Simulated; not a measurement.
# BC5: from a guess to a relaxed structure

Aim: relax a trial structure of BC5 and see where it ends.

Method: DFT PBE, scalar-relativistic, plane waves, PAW.

## 1. The system as given

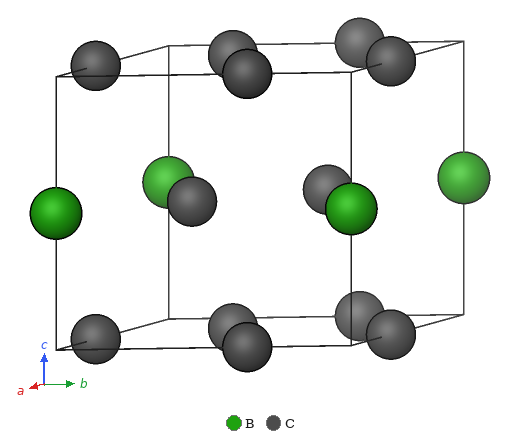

Start, viewed slightly off an axis; boron green, carbon dark grey. Atoms on the faces are drawn again on the opposite ones.

As a file:

```xyz
6
Lattice="4.9288 0.0000 0.0000 -2.4644 4.2685 0.0000 0.0000 0.0000 4.5497" Properties=species:S:1:pos:R:3 pbc="T T T"
B     0.0000    0.0000    2.2748
C     3.1918    0.0000    0.0000
C     0.8685    1.5043    0.0000
C    -1.5959    2.7642    0.0000
C     2.4644    1.4228    2.2748
C     0.0000    2.8457    2.2748
```

The cell is invented: species swapped into a database cell of CeMg5 (P-62m, No. 189), with B on the Ce sites and C on the Mg sites. Lengths come from tabulated atomic sizes and are only a guess.

## 2. Probe: one point on a coarse mesh

Input file input.yaml:

```yaml
crystal:
  lattice:
    - [4.92883502, 0.0, 0.0]
    - [-2.46441751, 4.26849633, 0.0]
    - [0.0, 0.0, 4.54967223]
  atoms:
    - { symbol: B, position: [0.0, 0.0, 0.5] }
    - { symbol: C, position: [0.64758199, 0.0, 0.0] }
    - { symbol: C, position: [0.35241801, 0.35241801, 0.0] }
    - { symbol: C, position: [0.0, 0.64758199, 0.0] }
    - { symbol: C, position: [0.66666667, 0.33333333, 0.5] }
    - { symbol: C, position: [0.33333333, 0.66666667, 0.5] }
basis:
  ecutwfc: 420
kpoints:
  mp_grid: { grid: [6, 6, 4] }
hamiltonian:
  xc: pbe
scf:
  occupations: { method: gaussian, width: 0.1 }
  lower_state_search: "off"
output:
  forces: true
  stress: true
  eigenvalues: true
```

Launch:

```
> dft run input.yaml --threads 1 --pin off --max-ram 2560MiB --backend cpu --events-out ev --progress --plain --runs-dir out
```

The log of the run, cut to the lines that bear on the results:

```text
Warning: RAYON_NUM_THREADS=1 ignored (pool sized by the plan → 1); use --threads N
[...]
Pseudopotentials: kind: paw
Pseudopotential: B, paw, valence charge 3, recommended cutoff 420 eV (normal), B.paw
Pseudopotential: C, paw, valence charge 4, recommended cutoff 420 eV (normal), C.paw
Functional definition: PBE
[...]
Crystal: 6 atoms, lattice volume = 95.719 Å³
Basis set: ecut = 420 eV, 1869 PW (Γ), exchange–correlation on 72×72×64 points (8 copies of the dense FFT grid, shifted against one another)
Bands: 18, of which v1, the nominal top of the filled ones, is band 12 counted from 1 (11 counted from 0)
Symmetry: 12 space group operations
Space group: P-62m (ITA 189), of the structure as read, at distance tolerance 4.6e-5 Å
[...]
--- Forces (eV/Å), atoms counted from 1 ---
  atom   1  B      0.00000000     0.00000000    -0.00000000
  atom   2  C     -0.25313389     0.00000000     0.00000000
  atom   3  C      0.12656694     0.21922038     0.00000000
  atom   4  C      0.12656694    -0.21922038     0.00000000
  atom   5  C      0.00000000    -0.00000000    -0.00000000
  atom   6  C      0.00000000     0.00000000    -0.00000000
[...]
--- Stress (GPa, compression-positive) ---
      -24.931147       0.000000       0.000000
        0.000000     -24.931147       0.000000
        0.000000       0.000000     -25.963319
  P = ⅓ Tr σ = -25.2752 GPa (-252.752 kbar)
--- Band table (eV; the first three rows and the last of 21) ---
  k-point 0: bands = ["-9.8649", "-6.3173", "-5.9028", "-5.8140", "-5.8140", "-2.2019", "-1.6601", "-0.3863", "-0.3863", "0.7393", "1.3165", "1.3165", "2.1208", "2.3270", "2.3460", "2.3460", "2.4740", "2.4740"]
[...]
```

Run time: 2.1 s. Hardware: 1 thread of Arm Neoverse V2, shared host; peak memory 0.29 GiB.

Read-out: pressure -25.3 GPa, largest force 0.25 eV/Å, gap on this mesh none (metal). A guess like this is first relaxed loosely on the coarse mesh.

## 3. Spin check on a coarse mesh

Input file input.yaml:

```yaml
crystal:
  lattice:
    - [4.92883502, 0.0, 0.0]
    - [-2.46441751, 4.26849633, 0.0]
    - [0.0, 0.0, 4.54967223]
  atoms:
    - { symbol: B, position: [0.0, 0.0, 0.5] }
    - { symbol: C, position: [0.64758199, 0.0, 0.0], spin: 1.0 }
    - { symbol: C, position: [0.35241801, 0.35241801, 0.0], spin: 1.0 }
    - { symbol: C, position: [0.0, 0.64758199, 0.0], spin: 1.0 }
    - { symbol: C, position: [0.66666667, 0.33333333, 0.5], spin: 1.0 }
    - { symbol: C, position: [0.33333333, 0.66666667, 0.5], spin: 1.0 }
basis:
  ecutwfc: 420
kpoints:
  mp_grid: { grid: [6, 6, 4] }
hamiltonian:
  xc: pbe
scf:
  occupations: { method: gaussian, width: 0.1 }
  lower_state_search: "off"
output:
  forces: true
  stress: true
  eigenvalues: true
  populations: true
magnetization:
  spin_polarized: true
```

Launch:

```
> dft run input.yaml --threads 1 --pin off --max-ram 2560MiB --backend cpu --events-out ev --progress --plain --runs-dir out
```

The log of the run, cut to the lines that bear on the results:

```text
[...]
SCF converged after 22 iterations
Magnetization: 0.0000 μB (11.5000 up, 11.5000 down)
Absolute magnetization: 0.0000 μB (∫|ρ↑−ρ↓|, with the PAW one-centre terms)
Spin contamination: 0.0000 ħ² per cell (⟨S²⟩ above its minimum at these occupations)
[...]
--- Löwdin populations: 6 sites ---
  site symbol       q [e]    m [muB]
     0      B      2.8970    -0.0000
     1      C      4.0117    -0.0000
     2      C      4.0117    -0.0000
     3      C      4.0117    -0.0000
     4      C      4.0131     0.0000
     5      C      4.0131     0.0000
  spilling = 0.001822 (of n_electrons = 23.000000)
```

Run time: 14 s. Hardware: 1 thread of Arm Neoverse V2, shared host; peak memory 0.33 GiB.

Site by site:

| atom | Löwdin electrons |
| --- | --- |
| B1 | 2.90 |
| C2 | 4.01 |
| C3 | 4.01 |
| C4 | 4.01 |
| C5 | 4.01 |
| C6 | 4.01 |

The same cell is solved with trial moments on C. The largest site moment that stays is 0.00 μB and the cell's total 0.00 μB. The workflow keeps spin only above 0.25 μB on a site, so the next run goes without spin.

[end of part 1 of 4]
